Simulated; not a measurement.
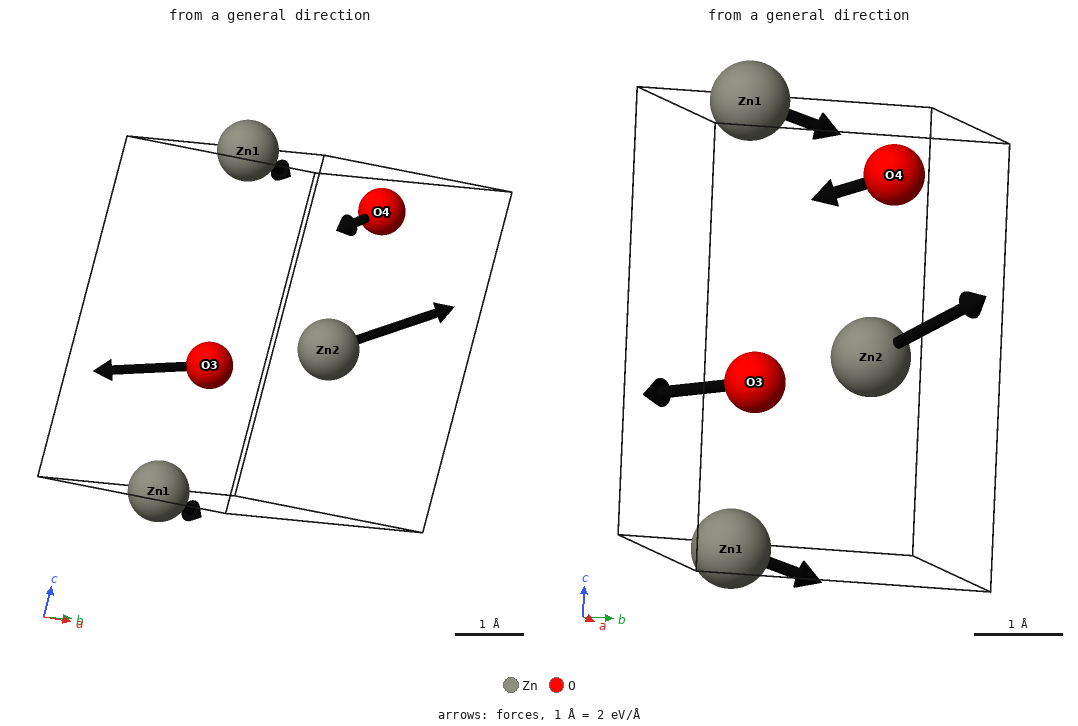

An orthographic spheres-only view of the structure, from two general directions. One cell (the run's own, in a reduced setting) is framed, with atoms on its boundary repeated. The arrows are the computed forces on the atoms.

System: ZnO. The numbers come from an electronic-structure code, DFT PBE, scalar-relativistic, plane waves, PAW, using an energy cutoff of 420 eV, k-points about 0.24 Å⁻¹ apart, Gaussian smearing of 0.02 eV, no spin polarisation.

Q: Would an optimiser stop at this geometry?

A: No. The atoms still feel forces of up to about 3.1 eV/Å, far above a usual threshold of 0.01 to 0.03 eV/Å.

Q: Mean force by element?

A: Mean magnitudes: about Zn 2.2 eV/Å, O 2.1 eV/Å.

Origin of the cell: a measured structure from the Crystallography Open Database. The cell was then strained or its atoms displaced on purpose. It was run through an electronic-structure code as a DFT input.

The PBE single point behind this (4 atoms in its input) took 83 s of wall time on one thread (processor not recorded). Launch command: `dft run input.yaml --threads 1 --pin off --max-ram 1331MiB --backend cpu --events-out ev --progress --plain --runs-dir out`. The program was a development build.
